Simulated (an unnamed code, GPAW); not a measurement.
# Optical response of a layer of CaH2O2 (model structure), part 2 of 2

Aim: how much light one layer of CaH2O2 (model structure) absorbs, and at which energies. The structure is a model built here, which may or may not match a known phase. The cell is first relaxed with the unnamed code.

GPAW 26.7.0; DFT, RPBE, plane-wave PAW (GPAW data sets), scalar-relativistic, RPA, optical limit.

So far: The starting structure; Relaxation.

## (3) Ground state

First the ground state: is it a metal or has it a gap?

This step: DFT, RPBE, plane-wave PAW (GPAW data sets), scalar-relativistic, ground state (GPAW 26.7.0).

The cell differs from the one that the last finished run ended in (c 32.502 → 19.977 Å).

The input, gs.py:

```python
from ase import Atoms
from ase.dft.bandgap import bandgap
from gpaw import GPAW, PW, FermiDirac

atoms = Atoms(['Ca', 'O', 'O', 'H', 'H'],
              cell=[[3.689931028628, 0.001303049684, 0.000000000000],
                    [1.846093993800, 3.194922481067, 0.000000000000],
                    [0.000000000000, 0.000000000000, 19.977083800000]],
              scaled_positions=[[0.333333333333, 0.333333333333, 0.500000000000],
                                [0.000148375433, 0.000148375433, 0.557171623500],
                                [0.666518291233, 0.666518291233, 0.442828376500],
                                [0.000110016733, 0.000110016733, 0.605584618400],
                                [0.666556649933, 0.666556649933, 0.394415381600]],
              pbc=[True, True, False])
atoms.calc = GPAW(mode=PW(450), xc='RPBE', kpts={'size': (7, 7, 1), 'gamma': True},
                  occupations=FermiDirac(0.05), maxiter=150, txt='gs.txt')
print('energy (eV)', atoms.get_potential_energy())
print('Fermi level (eV)', atoms.calc.get_fermi_level())
print('valence electrons', atoms.calc.get_number_of_electrons())
print('gap (eV)', bandgap(atoms.calc, output=None)[0])
print('direct gap (eV)', bandgap(atoms.calc, direct=True, output=None)[0])
atoms.calc.write('gs.gpw')
```

Run with:

```
$ OMP_NUM_THREADS=1 python gs.py
```

Numbers of over 12 decimals in the logs are rounded to 6 here.

Log:

```text
__  _  _
 | _ |_)|_||  |
 |__||  | ||/\| - 26.7.0

Versions:
  Python: 3.12.14
  ASE:    3.29.0
  Numpy:  2.5.5
  Scipy:  1.18.1
  Libxc:  7.0.0

Input parameters:
  mode=PW(ecut=450.000000),
  kpts=MonkhorstPack(size=(7, 7, 1), gamma=True),
  maxiter=150,
  occupations=Occupations(name='fermi-dirac', width=0.05, fixmagmom=False),
  xc=XC(name='RPBE')

Diagonalizing LCAO Hamiltonian
Converting LCAO to pw mode

       H
       O
            Ca
                  O
                  H

Atoms  # Å, Bohr magnetons
|   | symbol |        x |        y |         z |    initial magnetic moments |
| 0 |     Ca | 1.845342 | 1.065409 |  9.988542 | ( 0.0000,  0.0000,  0.0000) |
| 1 |      O | 0.000821 | 0.000474 | 11.130664 | ( 0.0000,  0.0000,  0.0000) |
| 2 |      O | 3.689862 | 2.130343 |  8.846420 | ( 0.0000,  0.0000,  0.0000) |
| 3 |      H | 0.000609 | 0.000352 | 12.097815 | ( 0.0000,  0.0000,  0.0000) |
| 4 |      H | 3.690074 | 2.130465 |  7.879269 | ( 0.0000,  0.0000,  0.0000) |

Unit cell  # Å
| periodic |        x |        y |         z |   lengths |    angles |
|      yes | 3.689931 | 0.001303 |  0.000000 |  3.689931 | 90.000000 |
|      yes | 1.846094 | 3.194922 |  0.000000 |  3.689931 | 90.000000 |
|       no | 0.000000 | 0.000000 | 19.977084 | 19.977084 | 59.959533 |

Number of symmetries: 2
Symmetry operations  # r_c * U_cc + t_c -> r_c
|   | kind |            matrix            |
| 0 |  E   |  1, 0, 0,  0, 1, 0,  0, 0, 1 |
| 1 |  σ   |  0, 1, 0,  1, 0, 0,  0, 0, 1 |

BZ-sampling:
  Number of BZ points: 49
  Number of IBZ points: 16

  Monkhorst-Pack size: [7, 7, 1]
  Monkhorst-Pack shift: [0, 0, 0]

K-points  # in reciprocal-cell coordinates
|     |                                coordinates |     weight |
|   0 | (  0.00000000,   0.00000000,   0.00000000) | 0.02040816 |
|   1 | (  0.14285714,  -0.14285714,   0.00000000) | 0.04081633 |
|   2 | (  0.14285714,   0.00000000,   0.00000000) | 0.08163265 |
|   3 | (  0.14285714,   0.14285714,   0.00000000) | 0.04081633 |
|   4 | (  0.28571429,  -0.28571429,   0.00000000) | 0.04081633 |
|   5 | (  0.28571429,  -0.14285714,   0.00000000) | 0.08163265 |
|   6 | (  0.28571429,   0.00000000,   0.00000000) | 0.08163265 |
|   7 | (  0.28571429,   0.14285714,   0.00000000) | 0.08163265 |
|   8 | (  0.28571429,   0.28571429,   0.00000000) | 0.04081633 |
|   9 | (  0.42857143,  -0.42857143,   0.00000000) | 0.04081633 |
| ... |                                            |            |
|  15 | (  0.42857143,   0.42857143,   0.00000000) | 0.04081633 |

Plane wave coefficients: 5135
Cutoff: 450.000000 eV

Spin-components: 1 (collinear spins)
Bands:           15
Projectors:      21
Spin-degeneracy: 2
Datatype:        complex128

Parallelization:
  kpt:    1
  domain: 1
  band:   1

Density:
  Valence electrons: 24.0
  Components: 1
  Grid points: [20 20 98]
  Charge: 0.0  # |e|

Potential:
  Grid points: [20 20 98]

species:
  Ca:
    name:    Calcium
    id:
    Z:       20.0
    valence: 10
    core:    10
    charge:  0.0  # [|e|]
    compensation charges:
      type: gauss
      rc: 0.37  # [Å]
      lmax: 2
    cutoffs:
      filter: 2.10  # [Å]
      core: 1.17  # [Å]
    projectors
    | kind |    occ | energy [eV] | rcut [Å] |
    |   3s |  2.000 |     -47.195 |    1.175 |
    |   4s |  2.000 |      -3.734 |    1.175 |
    |   3p |  6.000 |     -28.058 |    1.154 |
    |    p |        |      -0.847 |    1.154 |
    |    d |        |       0.000 |    0.937 |

    Using partial waves for Ca as LCAO basis

  O:
    name:    Oxygen
    id:
    Z:       8.0
    valence: 6
    core:    2
    charge:  0.0  # [|e|]
    compensation charges:
      type: gauss
      rc: 0.21  # [Å]
      lmax: 2
    cutoffs:
      filter: 1.17  # [Å]
      core: 0.83  # [Å]
    projectors
    | kind |    occ | energy [eV] | rcut [Å] |
    |   2s |  2.000 |     -24.041 |    0.688 |
    |   2p |  4.000 |      -8.984 |    0.598 |
    |    s |        |       3.170 |    0.688 |
    |    p |        |      18.228 |    0.598 |
    |    d |        |       0.000 |    0.619 |

    Using partial waves for O as LCAO basis

  H:
    name:    Hydrogen
    id:
    Z:       1.0
    valence: 1
    core:    0
    charge:  0.0  # [|e|]
    compensation charges:
      type: gauss
      rc: 0.15  # [Å]
      lmax: 2
    cutoffs:
      filter: 0.85  # [Å]
      core: 0.53  # [Å]
    projectors
    | kind |    occ | energy [eV] | rcut [Å] |
    |   1s |  1.000 |      -6.572 |    0.476 |
    |    s |        |      20.639 |    0.476 |
    |    p |        |       0.000 |    0.476 |

    Using partial waves for H as LCAO basis

Reference energy: -22626.709297  # eV

eigensolver:
  PPCG
  Converge bands: occupied
  niter=2

density mixing:
  MSR1-Mixer
  Pratt-step length: 0.05
  Maximum mixing coefficient: 0.75
  Old densities: 10
  SVD Regularization: 0.005
  Good broyden scale: 1.0
  Trust region scale: 1.0
  Backstep threshold: 4.0
  History deletion threshold: 6.0
  Fourier metric: weight=20.0, sigma=0.015

occupation numbers:
  Fermi-Dirac:
    width: 0.0500  # eV

poisson solver:
  ecut: 3600.000000  # eV

xc functional:
  name: RPBE with 2 nearest neighbor stencil

convergence criteria:
- Maximum [total energy] change in last 3 cyles: 0.0005 eV / valence electron
- Maximum integral of absolute [dens]ity change: 0.0001 electrons / valence electron
- Maximum integral of absolute [eigenst]ate change: 4e-08 eV^2 / valence electron
maximum number of iterations: 150

SCF iterations
|iter     |      energy | eigst |  dens |
|iter:   1||  -28.891817 | +0.17 |       |
|iter:   2||  -28.075918 | -1.31 | -0.83 |
|iter:   3||  -25.689922 | -0.44 | -0.88 |
|iter:   4||  -25.690388 | -1.74 | -1.36 |
|iter:   5||  -25.700191c| -2.59 | -1.67 |
|iter:   6||  -25.701903c| -3.79 | -2.51 |
|iter:   7||  -25.702454c| -4.65 | -2.82 |
|iter:   8||  -25.702507c| -5.46 | -3.37 |
|iter:   9||  -25.702510c| -6.54 | -4.17c|
|iter:  10||  -25.702510c| -7.54c| -4.63c|

Converged in 10 steps
Energy contributions relative to reference atoms: (reference = -22626.709297)

Energy contributions:
  Kinetic:          18.624316
  Coulomb:         -17.193441
  Zero:             -0.629537
  External:          0.000000
  Xc:              -26.503848
  Entropy:          -0.000000
  Spinorbit:         0.000000
  ----------------------------
  Free energy:     -25.702510
  Extrapolated:    -25.702510

dipole moment: (-20.249530, -11.691072, 0.000003)  # |e|*Ang

Fermi level: -2.464
Eigenvalues  # (at kpt = [0.000, 0.000, 0.000])
| band index |      eig [eV] | occ [0-2] |
|          0 |       -40.998 |     2.000 |
|        ... |               |           |
|          4 |       -20.701 |     2.000 |
|          5 |       -20.141 |     2.000 |
|          6 |        -8.499 |     2.000 |
|          7 |        -7.495 |     2.000 |
|          8 |        -4.360 |     2.000 |
|          9 |        -4.358 |     2.000 |
|         10 |        -3.511 |     2.000 |
|         11 |        -3.510 |     2.000 |
|         12 |         0.142 |     0.000 |
|         13 |         0.484 |     0.000 |
|         14 |         1.394 |     0.000 |

Gap: 3.651 eV
Transition (v -> c):
  (s=0, k=0, n=11, [0.00, 0.00, 0.00]) -> (s=0, k=0, n=12, [0.00, 0.00, 0.00])
No difference between direct/indirect transitions
vacuum-level: 1.401  # V

--- standard output ---
energy (eV) -25.702510
Fermi level (eV) -2.463698
valence electrons 24.0
gap (eV) 3.651074
direct gap (eV) 3.651074
```

This step gave:

```
energy                 : -25.70 eV
Fermi energy           : -2.464 eV
gap on the k-mesh      : 3.651 eV
direct gap on the mesh : 3.651 eV
electrons              : 24
```

There is a gap, 3.65 eV on this mesh (points off the mesh can give less), so no carriers' term is needed.

## (4) Bands for the response

At the fixed density, many empty bands are solved on the mesh of the response, since the spectrum sums over them.

This step: DFT, RPBE, plane-wave PAW (GPAW data sets), scalar-relativistic, bands at fixed density (GPAW 26.7.0).

The input, nscf.py:

```python
from ase.dft.bandgap import bandgap
from gpaw import GPAW, FermiDirac

calc = GPAW('gs.gpw').fixed_density(kpts={'size': (18, 18, 1), 'gamma': True}, nbands=65, convergence={'bands': 59},
                                    occupations=FermiDirac(0.001), txt='nscf.txt')
print('gap (eV)', bandgap(calc, output=None)[0])
print('direct gap (eV)', bandgap(calc, direct=True, output=None)[0])
print('top band over the Fermi level (eV)', min(calc.get_eigenvalues(kpt=k)[58] for k in range(len(calc.get_ibz_k_points()))) - calc.get_fermi_level())
calc.write('full.gpw', mode='all')
```

Run with:

```
$ OMP_NUM_THREADS=1 python nscf.py
```

Log:

```text
Diagonalizing LCAO Hamiltonian
Converting LCAO to pw mode
convergence criteria:
- Maximum integral of absolute [eigenst]ate change: 4e-08 eV^2 / valence electron
maximum number of iterations: 150

SCF iterations
|iter     |      energy | eigst |  dens |
|iter:   1||             | +3.67 |       |
|iter:   2||             | +2.30 |       |
|iter:   3||             | +1.12 |       |
|iter:   4||             | -0.35 |       |
|iter:   5||             | -1.44 |       |
|iter:   6||             | -2.41 |       |
|iter:   7||             | -3.20 |       |
|iter:   8||             | -4.06 |       |
|iter:   9||             | -4.74 |       |
|iter:  10||             | -5.49 |       |
|iter:  11||             | -6.06 |       |
|iter:  12||             | -6.66 |       |
|iter:  13||             | -7.21 |       |
|iter:  14||             | -7.60c|       |
SCF steps: 14
  __  _  _
 | _ |_)|_||  |
 |__||  | ||/\| - 26.7.0

Versions:
  Python: 3.12.14
  ASE:    3.29.0
  Numpy:  2.5.5
  Scipy:  1.18.1
  Libxc:  7.0.0

Input parameters:
  mode=PW(ecut=450.000000),
  convergence={'bands': 59},
  gpts=array([20, 20, 98]),
  kpts=MonkhorstPack(size=(18, 18, 1), gamma=True),
  maxiter=150,
  nbands=65,
  occupations=Occupations(name='fermi-dirac', width=0.001, fixmagmom=False),
  parallel={},
  xc=XC(name='RPBE')

--- standard output ---
gap (eV) 3.651074
direct gap (eV) 3.651074
top band over the Fermi level (eV) 19.963690
```

## (5) Dielectric function, RPA

Transitions between filled and empty bands, summed over the zone, give the optical response, so mesh, band count and broadening shape it.

The induced potential is part of this response.

This step: DFT, RPBE, plane-wave PAW (GPAW data sets), scalar-relativistic, RPA, optical limit (GPAW 26.7.0).

The input, df.py:

```python
from gpaw.response.df import DielectricFunction

df = DielectricFunction('full.gpw', frequencies={'type': 'nonlinear', 'domega0': 0.03, 'omega2': 8},
                        ecut=50,
                        eta=0.1,
                        nbands=59,
                        truncation='2D',
                        txt='df.txt')
for direction in ['x', 'y', 'z']:
    df.get_polarizability(xc='RPA', direction=direction, filename=f'df_{direction}.csv')
```

Run with:

```
$ OMP_NUM_THREADS=1 python df.py
```

Log:

```text
Using integrator: PointIntegrator
NonLinearFrequencyDescriptor(from 0.000 to 60.499 eV, 489 points)
Nonperiodic BCs:  [False False  True]
Using integrator: PointIntegrator
NonLinearFrequencyDescriptor(from 0.000 to 60.499 eV, 489 points)
Nonperiodic BCs:  [False False  True]

Calculating chi0 body with:
    Ground state adapter containing:
    Number of spins: 1
    Number of kpoints: 324
    Number of irreducible kpoints: 91
    Number of completely occupied states: 12
    Number of partially occupied states: 12

    Linear response parametrization:
    q_c: [0.0, 0.0, 0.0]
    Number of frequency points: 489
    Planewave cutoff: 50.0
    Number of bands: 59
    Number of planewaves: 179
    Broadening (eta): 0.1

Integrating chi0 body.

Symmetries of q_c:
    Direct symmetries (Uq -> q): 2
    Indirect symmetries (TUq -> q): 2
In total 4 allowed symmetries.

91 groups of equivalent kpoints. 71.913580% reduction.

Integral kind: spectral function

Calculating chi0 optical extensions with:
    Ground state adapter containing:
    Number of spins: 1
    Number of kpoints: 324
    Number of irreducible kpoints: 91
    Number of completely occupied states: 12
    Number of partially occupied states: 12

    Linear response parametrization:
    Number of frequency points: 489
    Planewave cutoff: 50.0
    Number of bands: 59
    Number of planewaves: 179
    Broadening (eta): 0.1
Integrating chi0 head and wings.

Symmetries of q_c:
    Direct symmetries (Uq -> q): 2
    Indirect symmetries (TUq -> q): 2
In total 4 allowed symmetries.

91 groups of equivalent kpoints. 71.913580% reduction.

Integral kind: spectral function wings
```

This step gave:

| Item | Value |
| --- | --- |
| static polarisability along x | 0.5600 Å |
| strongest absorbance peak | 9.912 eV |
| peak absorbance | 7.781 % |

The absorbance of the free sheet, E ∥ x or y has structure finer than the step of the table below, so its rows give means over 1 eV, whole bins alone (the curve runs from 0 to 19.9 eV). Peaks (eV: height): 9.9: 7.77, 13.9: 4.39, 18.7: 3.50.

Values under the direct gap are tails of Lorentzian lines. Absorbance of the free sheet, E ∥ x or y against photon energy; means over each step:

```csv
photon energy (eV),"absorbance of the free sheet, E ∥ x or y (%)"
1,0.00131
2,0.00642
3,0.0381
4,0.552
5,0.741
6,0.931
7,2.46
8,3.98
9,4.29
10,6.83
11,3.46
12,3.10
13,3.11
14,3.75
15,2.87
16,2.54
17,2.59
18,2.91
19,3.24
```

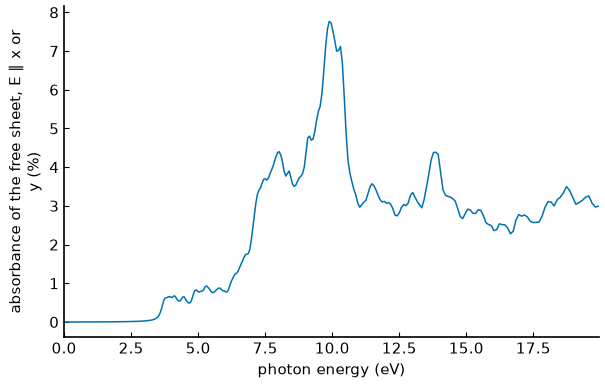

Absorbance of the free sheet, E ∥ x or y against photon energy.

The Im polarisability per area has structure finer than the step of the table below, so its rows give means over 1 eV, whole bins alone (the curve runs from 0 to 19.9 eV). Peaks (eV: height): E ∥ x or y 8.0: 0.904, 9.9: 1.34, 13.8: 0.522; E ∥ z 12.3: 0.338, 13.2: 0.319, 15.7: 0.289, 19.6: 0.324.

Values under the direct gap are tails of Lorentzian lines. Im polarisability per area against photon energy; means over each step:

```csv
photon energy (eV),E ∥ x or y (Å),E ∥ z (Å)
1,0.00188,2.3e-4
2,0.00486,5.0e-4
3,0.0189,9.5e-4
4,0.216,0.00502
5,0.233,0.0198
6,0.245,0.0249
7,0.560,0.0299
8,0.815,0.0682
9,0.780,0.0709
10,1.15,0.118
11,0.515,0.168
12,0.419,0.263
13,0.388,0.290
14,0.439,0.220
15,0.310,0.191
16,0.257,0.244
17,0.246,0.204
18,0.261,0.201
19,0.277,0.283
```

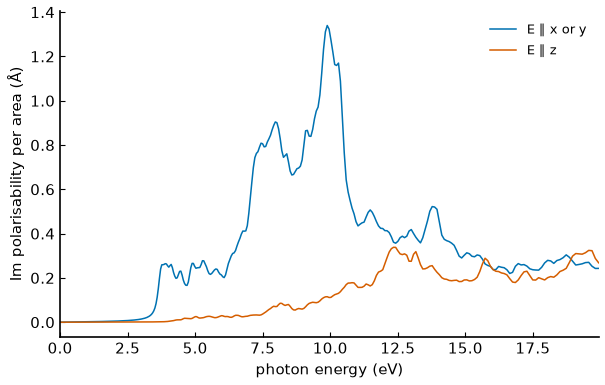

Im polarisability per area, plotted against photon energy.

The Re polarisability per area by photon energy:

```csv
photon energy (eV),E ∥ x or y (Å),E ∥ z (Å)
0,0.560,0.239
2,0.600,0.243
4,0.688,0.265
6,0.728,0.277
8,0.516,0.318
10,-0.00154,0.345
12,-0.110,0.381
14,-0.169,0.146
16,-0.0941,0.152
18,-0.0116,0.199
```

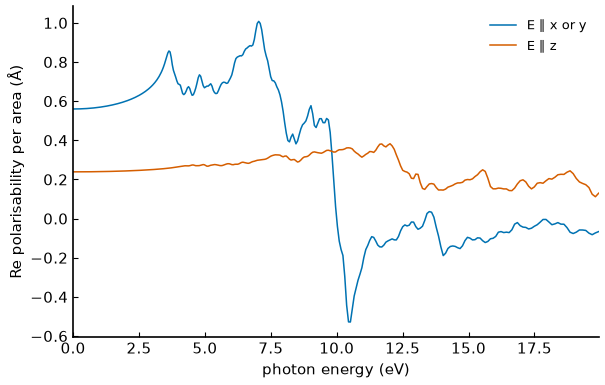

Re polarisability per area, plotted against photon energy.

## (6) Results

```yaml
static_polarisability_along_x: 0.560 Å
strongest_absorbance_peak: 9.91 eV
peak_absorbance: 7.78 %
```

At this level (RPBE, RPA) the CaH2O2 sheet has a static in-plane polarisability of 0.56 Å and absorbs 0.0 % of green light at normal incidence. In the base run the highest peak of the absorbance is 7.8 % of normally incident light, at 9.91 eV (E ∥ x, up to 20 eV). On the mesh the gap is 3.65 eV and the least direct gap 3.65 eV. Excitons and phonon-assisted transitions are missing; RPBE gaps are as a rule too small, which pulls the onset down and the polarisability up. The sum runs over mesh points, so small or evenly spaced maxima can still be ripples of the mesh. The curves end at 20 eV, about where the summed bands run out. GPAW gives the polarisability directly, with the Coulomb interaction cut off across the sheet. In this version of GPAW the matrix elements of the optical limit are incomplete, which can lower ε − 1 by up to a tenth where first-row anions or d states rule, and shift it by more in d metals.

[Machine, clock and banner lines and Python warnings are left out of the logs.]

[Logs are printed without paths, hosts, clocks, repeated set-up lines and the standing remarks that a program may print on its own settings, such as how far it seeks lower states.]

[Hosts, paths, dates, database ids (printed as entryN), source tags and the programs' standing remarks are cut or masked in the printed files.]
